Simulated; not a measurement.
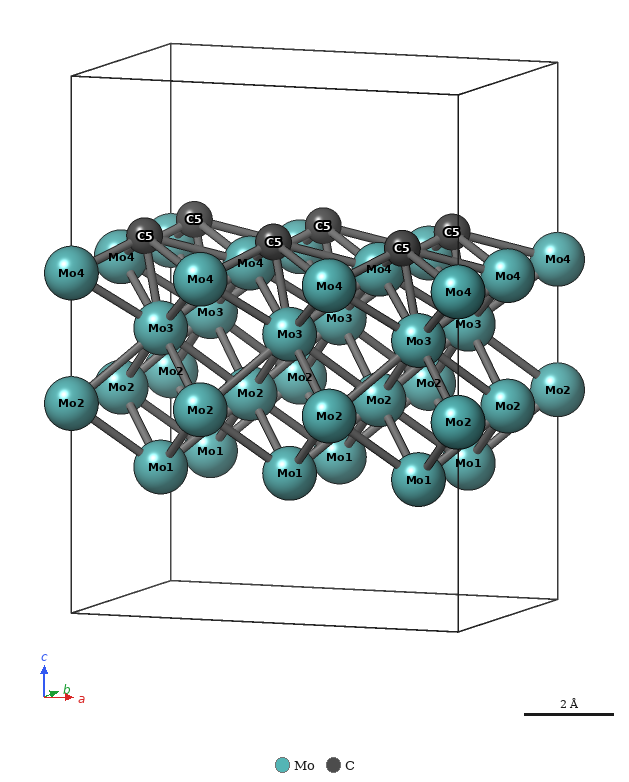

Fig. 1: The starting structure (ball-and-stick view of the 3 × 2 repeat of the cell, with the vacuum cut short, seen slightly off an axis; atoms are numbered from 1 in the order of the input). An atom can appear more than once, as a periodic image.

**Run report: Mo4C, geometry relaxation (part 1 of 2)**

Mo4C (slab, 5 atoms in the cell), computed with DFT PBEsol, scalar-relativistic, plane waves, PAW, PAW set soft_1, no spin polarisation.

The structure derives from an entry of the Crystallography Open Database. The input holds or restrains some coordinates. Forces given for the steps count only the free coordinates. Figures and captions count atoms from 1; the log counts them from 0 in places.

## Input file
```yaml
crystal:
  lattice:
    - [3.1294301618, 0.0, 0.0]
    - [0.0, 3.1294301618, 0.0]
    - [0.0, 0.0, 20.043347501]
  atoms:
    - { symbol: Mo, position: [0.5, 0.5, 0.1995674625] }
    - { symbol: Mo, position: [0.0, 0.0, 0.277634017] }
    - { symbol: Mo, position: [0.5, 0.5, 0.3579998479] }
    - { symbol: Mo, position: [0.0, 0.0, 0.4262435454] }
    - { symbol: C, position: [0.375, 0.5, 0.4621656887] }
basis:
  ecutwfc: 420
kpoints:
  mp_grid: { grid: [9, 9, 1] }
hamiltonian:
  xc: pbesol
  pseudopotentials: { kind: paw, paw: { folder: soft_1 } }
scf:
  occupations: { method: gaussian, width: 0.1 }
output:
  forces: true
  eigenvalues: true
relax:
  adjacent_minimum: "off"
  f_tol: 0.025
  max_steps: 16
  constraints: [{ sites: [0, 1, 2, 3] }, { sites: [4], fix: xy }]
efield:
  axis: 3
  dipole_correction: true
  ramp_width: 0.04
```

Hardware: 1 thread of Arm Neoverse V1, 24 GiB of memory available, shared host.

Launched with:
```bash
dft run input.yaml --threads 1 --pin off --max-ram 3072MiB --backend cpu --events-out ev --progress --plain --runs-dir out
```

## The program's output
```
Warning: [file] the record states the generating functional pbe (its physics header spells it `PBE`), which answers neither for hamiltonian.xc's functional nor for the pbesol family's — results may be inconsistent (PPs are generated against a specific XC)
Warning: [file] the record states the generating functional pbe (its physics header spells it `PBE`), which answers neither for hamiltonian.xc's functional nor for the pbesol family's — results may be inconsistent (PPs are generated against a specific XC)
Engine: dft, aarch64-unknown-linux-gnu
Pseudopotentials: kind: paw
Pseudopotential: Mo, paw, valence charge 14, recommended cutoff 420 eV (normal), [file]
Pseudopotential: C, paw, valence charge 4, recommended cutoff 420 eV (normal), [file]
Functional definition: PBEsol
  exchange = pbesol_x
  correlation = pbesol_c
Crystal: 5 atoms, lattice volume = 196.291 Å³
Basis set: ecut = 420 eV, 3867 PW (Γ), exchange–correlation on 48×48×270 points (8 copies of the dense FFT grid, shifted against one another)
Bands: 36, of which v1, the nominal top of the filled ones, is band 30 counted from 1 (29 counted from 0)
Symmetry: 2 space group operations
Space group: Pm (ITA 6), of the structure as read, at distance tolerance 5.8e-5 Å
k-points: 25 of 81 (time reversal used)
Non-local potential: Mo, projectors of the file, l = 0: 3, l = 1: 2, l = 2: 2, l = 3: 1
Non-local potential: C, projectors of the file, l = 0: 2, l = 1: 2, l = 2: 1
PAW form: soft (Blöchl's): semilocal exchange-correlation on the pseudo side does not see the compensation charge
PAW frozen core: Mo, regenerated for the run's functional, and the local potential with it (the file was generated under x = pbe(κ = 0.804, μ = 0.2195149727645171), c = pbe(β = 0.06672455060314922))
PAW frozen core: C, regenerated for the run's functional, and the local potential with it (the file was generated under x = pbe(κ = 0.804, μ = 0.2195149727645171), c = pbe(β = 0.06672455060314922))
PAW one-centre angular grid: Mo, 590 points (default); XC on 64 Gauss nodes
PAW one-centre angular grid: C, 110 points (default); XC on 64 Gauss nodes
Initial density: superposition of atomic densities (neutral atoms: chi_scale 0, normalization atom)
Initial wavefunctions: pseudopotential atomic-orbital guess
Functional: x = pbesol(κ = 0.804, μ = 0.12345679012345678), c = pbesol(β = 0.046)
SCF iter   1: F=—  HF=-19837.866170 eV  |F-HF|=—  |Δ(HF+E_count)|=         —  Δρ=8.78e-2  dr2=5.32e1  ethr=3.10e-3  p=-0.000 e·Å  D=-2.09e-6 V/Å  ΔV_dip=0.00 eV  dr2_dipole=1.42e1  V_vac-E_F(+/−)=6.31/6.31 eV  ⟨swp⟩=9.1  Hψ=4708  notcnv=0
efield: sawtooth ramp at fractional position 0.8109 (placed from the atoms, in the widest stretch of the axis that holds none; the zero of the levels goes with the place), width 0.0400; the density the first Hamiltonian is built on has a dipole p = -0.000 e·Å; the dipole correction subtracts the counter field D = -2.09e-6 V/Å, which shifts the + side's vacuum level by +0.00 eV against the − side's; the planar-averaged density in the ramp window peaks in size at 2.5e-6 e/Å³
preconditioner: auto → LDOS  [metal: Δε(μ)=0.089 eV  Ē_g=5.460 eV  σ=0.100 eV  W_gap=0.41  n_scr=42 (ndim 8)  ℏωp=14.0 eV  f_vac=0.560  D(μ)=4.90/eV (n_scr^D=32)  β→1.0]
SCF iter   2: F=—  HF=-19833.996302 eV  |F-HF|=—  |Δ(HF+E_count)|=    3.87e0  Δρ=5.48e-2  dr2=1.48e1  ethr=3.10e-3  p=-0.111 e·Å  D=-1.03e-1 V/Å  ΔV_dip=2.06 eV  dr2_dipole=4.00e-2  V_vac-E_F(+/−)=5.05/2.99 eV  ⟨swp⟩=4.0  Hψ=2587  notcnv=0  defer=12
SCF iter   3: F=—  HF=-19832.044380 eV  |F-HF|=—  |Δ(HF+E_count)|=    1.95e0  Δρ=1.60e-2  dr2=1.76e0  ethr=3.10e-3  p=-0.083 e·Å  D=-7.65e-2 V/Å  ΔV_dip=1.53 eV  dr2_dipole=2.18e-1  V_vac-E_F(+/−)=5.94/4.41 eV  ⟨swp⟩=4.0  Hψ=2517  notcnv=0  defer=16
SCF iter   4: F=—  HF=-19831.814860 eV  |F-HF|=—  |Δ(HF+E_count)|=   2.30e-1  Δρ=3.79e-3  dr2=4.40e-2  ethr=2.94e-3  p=-0.092 e·Å  D=-8.48e-2 V/Å  ΔV_dip=1.70 eV  dr2_dipole=1.56e-3  V_vac-E_F(+/−)=5.73/4.03 eV  ⟨swp⟩=3.0  Hψ=1473  notcnv=0  defer=17
SCF iter   5: F=—  HF=-19831.802449 eV  |F-HF|=—  |Δ(HF+E_count)|=   1.24e-2  Δρ=1.17e-3  dr2=4.88e-3  ethr=7.33e-5  p=-0.094 e·Å  D=-8.66e-2 V/Å  ΔV_dip=1.74 eV  dr2_dipole=9.69e-4  V_vac-E_F(+/−)=5.71/3.98 eV  ⟨swp⟩=3.2  Hψ=2169  notcnv=0  defer=21
SCF iter   6: F=—  HF=-19831.802708 eV  |F-HF|=—  |Δ(HF+E_count)|=   2.59e-4  Δρ=4.94e-4  dr2=7.63e-4  ethr=8.13e-6  p=-0.092 e·Å  D=-8.50e-2 V/Å  ΔV_dip=1.70 eV  dr2_dipole=1.22e-5  V_vac-E_F(+/−)=5.69/3.98 eV  ⟨swp⟩=2.1  Hψ=1200  notcnv=0  defer=21
SCF iter   7: F=—  HF=-19831.802835 eV  |F-HF|=—  |Δ(HF+E_count)|=   1.27e-4  Δρ=1.54e-4  dr2=5.51e-5  ethr=1.27e-6  p=-0.092 e·Å  D=-8.50e-2 V/Å  ΔV_dip=1.70 eV  dr2_dipole=4.88e-6  V_vac-E_F(+/−)=5.68/3.97 eV  ⟨swp⟩=2.4  Hψ=1314  notcnv=0  defer=21
SCF iter   8: F=-19831.802854 eV  HF=-19831.802860 eV  |F-HF|=5.13e-6  |Δ(HF+E_count)|=   2.46e-5  Δρ=5.53e-5  dr2=1.08e-5  ethr=2.60e-8  p=-0.092 e·Å  D=-8.52e-2 V/Å  ΔV_dip=1.71 eV  dr2_dipole=1.19e-6  V_vac-E_F(+/−)=5.68/3.97 eV  ⟨swp⟩=13.3  Hψ=5402  notcnv=0
SCF 1 converged in 8 iterations: F = -19831.802854 eV  dr2 = 1.08e-5
  greatest PAW one-centre occupation: 0.999 electrons in one spin orbital (limit 2), on the Mo atom at site 2 (counted from 0), in its partial waves of l = 0
relax step   1: F+E_penalty+E_count = -19831.80285440 eV  Δ(F+E_penalty+E_count) = +0.000e0 eV  max|allowed force component| = 9.055e-1 eV/Å  Δτ_max = 0.0000 Å  (8 SCF iters, dr2 threshold 1.56e-5 eV, accepted)
Initial density: handed on by an earlier stage of this run
Initial wavefunctions: those handed on with the density
iter 1 solved again at ethr=9.03e-5 eV; its pass at ethr=3.10e-3 eV (dr2=5.42e-2 eV) is discarded
SCF iter   1: F=—  HF=-19831.839831 eV  |F-HF|=—  |Δ(HF+E_count)|=         —  Δρ=2.77e-3  dr2=5.56e-2  ethr=9.03e-5  p=-0.092 e·Å  D=-8.52e-2 V/Å  ΔV_dip=1.71 eV  dr2_dipole=8.78e-3  V_vac-E_F(+/−)=5.70/3.99 eV  ⟨swp⟩=1.8  Hψ=2642  notcnv=0  defer=21
efield: sawtooth ramp at fractional position 0.8109 (handed on by an earlier solve), width 0.0400; the density the first Hamiltonian is built on has a dipole p = -0.092 e·Å; the dipole correction subtracts the counter field D = -8.52e-2 V/Å, which shifts the + side's vacuum level by +1.71 eV against the − side's; the planar-averaged density in the ramp window peaks in size at 2.7e-6 e/Å³
preconditioner: auto → LDOS  [metal: Δε(μ)=0.057 eV  Ē_g=4.568 eV  σ=0.100 eV  W_gap=0.29  n_scr=42 (ndim 8)  ℏωp=14.0 eV  f_vac=0.573  D(μ)=4.46/eV (n_scr^D=16)  β→1.0]
SCF iter   2: F=—  HF=-19831.835386 eV  |F-HF|=—  |Δ(HF+E_count)|=   4.45e-3  Δρ=1.74e-3  dr2=1.04e-2  ethr=9.03e-5  p=-0.085 e·Å  D=-7.80e-2 V/Å  ΔV_dip=1.56 eV  dr2_dipole=1.56e-4  V_vac-E_F(+/−)=5.53/3.97 eV  ⟨swp⟩=2.2  Hψ=1250  notcnv=0  defer=21
SCF iter   3: F=—  HF=-19831.833671 eV  |F-HF|=—  |Δ(HF+E_count)|=   1.71e-3  Δρ=5.02e-4  dr2=1.22e-3  ethr=1.73e-5  p=-0.088 e·Å  D=-8.09e-2 V/Å  ΔV_dip=1.62 eV  dr2_dipole=2.34e-5  V_vac-E_F(+/−)=5.59/3.97 eV  ⟨swp⟩=3.1  Hψ=1703  notcnv=0  defer=21
SCF iter   4: F=—  HF=-19831.833436 eV  |F-HF|=—  |Δ(HF+E_count)|=   2.35e-4  Δρ=1.05e-4  dr2=8.92e-5  ethr=2.03e-6  p=-0.087 e·Å  D=-8.03e-2 V/Å  ΔV_dip=1.61 eV  dr2_dipole=1.52e-5  V_vac-E_F(+/−)=5.58/3.97 eV  ⟨swp⟩=2.2  Hψ=1328  notcnv=0  defer=21
SCF iter   5: F=-19831.833431 eV  HF=-19831.833431 eV  |F-HF|=4.79e-7  |Δ(HF+E_count)|=   4.97e-6  Δρ=2.87e-5  dr2=2.87e-6  ethr=8.54e-8  p=-0.087 e·Å  D=-8.01e-2 V/Å  ΔV_dip=1.60 eV  dr2_dipole=2.37e-8  V_vac-E_F(+/−)=5.57/3.97 eV  ⟨swp⟩=11.4  Hψ=4514  notcnv=0
SCF 2 converged in 5 iterations: F = -19831.833431 eV  dr2 = 2.87e-6
relax step   2: F+E_penalty+E_count = -19831.83343096 eV  Δ(F+E_penalty+E_count) = -3.058e-2 eV  max|allowed force component| = 2.958e-1 eV/Å  Δτ_max = 0.0505 Å  (5 SCF iters, dr2 threshold 5.12e-5 eV, accepted)
SCF iter   1: F=—  HF=-19831.838133 eV  |F-HF|=—  |Δ(HF+E_count)|=         —  Δρ=1.30e-3  dr2=1.18e-2  ethr=1.90e-4  p=-0.087 e·Å  D=-8.01e-2 V/Å  ΔV_dip=1.60 eV  dr2_dipole=1.35e-3  V_vac-E_F(+/−)=5.58/3.98 eV  ⟨swp⟩=2.0  Hψ=1689  notcnv=0  defer=12
efield: sawtooth ramp at fractional position 0.8109 (handed on by an earlier solve), width 0.0400; the density the first Hamiltonian is built on has a dipole p = -0.087 e·Å; the dipole correction subtracts the counter field D = -8.01e-2 V/Å, which shifts the + side's vacuum level by +1.60 eV against the − side's; the planar-averaged density in the ramp window peaks in size at 2.8e-6 e/Å³
preconditioner: auto → LDOS  [metal: Δε(μ)=0.020 eV  Ē_g=4.573 eV  σ=0.100 eV  W_gap=0.11  n_scr=42 (ndim 8)  ℏωp=14.0 eV  f_vac=0.573  D(μ)=4.44/eV (n_scr^D=16)  β→1.0]
SCF iter   2: F=—  HF=-19831.837099 eV  |F-HF|=—  |Δ(HF+E_count)|=   1.03e-3  Δρ=8.18e-4  dr2=2.29e-3  ethr=1.96e-5  p=-0.083 e·Å  D=-7.62e-2 V/Å  ΔV_dip=1.53 eV  dr2_dipole=2.40e-5  V_vac-E_F(+/−)=5.49/3.97 eV  ⟨swp⟩=2.0  Hψ=1455  notcnv=0  defer=12
SCF iter   3: F=—  HF=-19831.836816 eV  |F-HF|=—  |Δ(HF+E_count)|=   2.82e-4  Δρ=2.08e-4  dr2=2.16e-4  ethr=3.81e-6  p=-0.084 e·Å  D=-7.75e-2 V/Å  ΔV_dip=1.55 eV  dr2_dipole=3.43e-6  V_vac-E_F(+/−)=5.52/3.97 eV  ⟨swp⟩=3.2  Hψ=1674  notcnv=0  defer=12
SCF iter   4: F=—  HF=-19831.836775 eV  |F-HF|=—  |Δ(HF+E_count)|=   4.18e-5  Δρ=4.31e-5  dr2=1.54e-5  ethr=3.61e-7  p=-0.084 e·Å  D=-7.72e-2 V/Å  ΔV_dip=1.55 eV  dr2_dipole=2.66e-6  V_vac-E_F(+/−)=5.52/3.97 eV  ⟨swp⟩=2.2  Hψ=1443  notcnv=0  defer=12
SCF iter   5: F=-19831.836775 eV  HF=-19831.836775 eV  |F-HF|=3.65e-7  |Δ(HF+E_count)|=   4.17e-7  Δρ=1.28e-5  dr2=4.64e-7  ethr=9.11e-9  p=-0.084 e·Å  D=-7.71e-2 V/Å  ΔV_dip=1.55 eV  dr2_dipole=5.44e-10  V_vac-E_F(+/−)=5.51/3.97 eV  ⟨swp⟩=10.9  Hψ=4575  notcnv=0
SCF 3 converged in 5 iterations: F = -19831.836775 eV  dr2 = 4.64e-7
relax step   3: F+E_penalty+E_count = -19831.83677530 eV  Δ(F+E_penalty+E_count) = -3.344e-3 eV  max|allowed force component| = 3.762e-3 eV/Å  Δτ_max = 0.0229 Å  (5 SCF iters, dr2 threshold 5.47e-6 eV, accepted)
iter 1 solved again at ethr=7.65e-10 eV; its pass at ethr=3.10e-3 eV (dr2=4.59e-7 eV) is discarded
SCF iter   1: F=—  HF=-19831.836788 eV  |F-HF|=—  |Δ(HF+E_count)|=         —  Δρ=1.28e-5  dr2=4.62e-7  ethr=7.65e-10  p=-0.084 e·Å  D=-7.71e-2 V/Å  ΔV_dip=1.55 eV  dr2_dipole=6.28e-10  V_vac-E_F(+/−)=5.51/3.97 eV  ⟨swp⟩=1.0  Hψ=2400  notcnv=0
efield: sawtooth ramp at fractional position 0.8109 (handed on by an earlier solve), width 0.0400; the density the first Hamiltonian is built on has a dipole p = -0.084 e·Å; the dipole correction subtracts the counter field D = -7.71e-2 V/Å, which shifts the + side's vacuum level by +1.55 eV against the − side's; the planar-averaged density in the ramp window peaks in size at 2.8e-6 e/Å³
preconditioner: auto → LDOS  [metal: Δε(μ)=0.043 eV  Ē_g=4.570 eV  σ=0.100 eV  W_gap=0.23  n_scr=42 (ndim 8)  ℏωp=14.0 eV  f_vac=0.573  D(μ)=4.32/eV (n_scr^D=12)  β→1.0]
SCF iter   2: F=—  HF=-19831.836775 eV  |F-HF|=—  |Δ(HF+E_count)|=   1.20e-5  Δρ=9.57e-6  dr2=4.05e-7  ethr=7.65e-10  p=-0.084 e·Å  D=-7.71e-2 V/Å  ΔV_dip=1.54 eV  dr2_dipole=3.15e-8  V_vac-E_F(+/−)=5.51/3.97 eV  ⟨swp⟩=2.3  Hψ=1398  notcnv=0
SCF iter   3: F=-19831.836776 eV  HF=-19831.836776 eV  |F-HF|=2.89e-8  |Δ(HF+E_count)|=   2.03e-8  Δρ=3.49e-6  dr2=4.93e-8  ethr=1.67e-10  p=-0.084 e·Å  D=-7.71e-2 V/Å  ΔV_dip=1.54 eV  dr2_dipole=1.75e-11  V_vac-E_F(+/−)=5.51/3.97 eV  ⟨swp⟩=4.5  Hψ=4114  notcnv=0
SCF 4 converged in 3 iterations: F = -19831.836776 eV  dr2 = 4.93e-8
relax step   4: F+E_penalty+E_count = -19831.83677554 eV  Δ(F+E_penalty+E_count) = -2.402e-7 eV  max|allowed force component| = 4.044e-3 eV/Å  Δτ_max = 0.0000 Å  (3 SCF iters, accepted)
```

Run time: the PBEsol relaxation behind this (5 atoms in its input) took 61 s of wall time on one thread of Arm Neoverse V1. The machine was shared, and the program was a development build.
